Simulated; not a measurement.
# Which axis? Three views of ZnSeO₃

ZnSeO₃ in the orthorhombic space group Pbca; a = 6.220 Å, b = 11.982 Å and c = 7.247 Å. This is the relaxed structure, by r²SCAN.

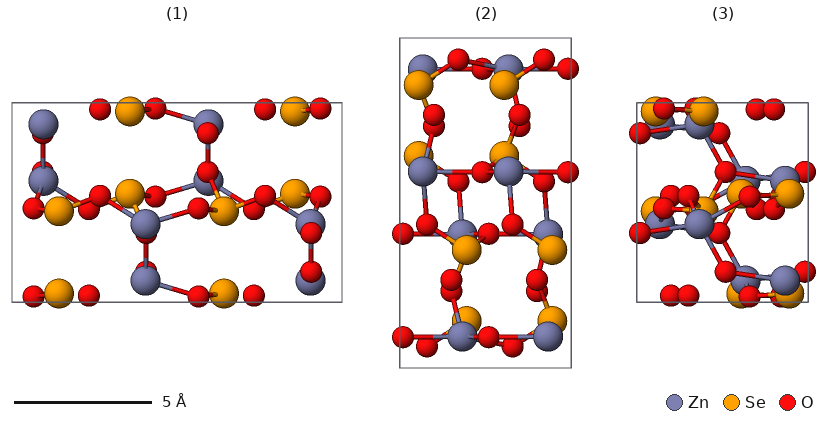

## Questions

1. Panel (1) looks down which axis?
2. Panel (2) looks down which axis?
3. Panel (3) looks down which axis?

## Answers

1. Down a: its outline is spanned by b and c (11.98 by 7.25 Å), which the scale bar confirms.
2. Down c: its outline is spanned by a and b (6.22 by 11.98 Å), which the scale bar confirms.
3. Down b: its outline is spanned by a and c (6.22 by 7.25 Å), which the scale bar confirms.

The run says nothing on whether this crystal structure is the stable one.

The run (cell relaxation, r2SCAN, ZnSeO3, 40 atoms, k-mesh 5×3×4, cutoff 500 eV) took 6.1 min on 4 threads of Arm Neoverse V2, shared host.
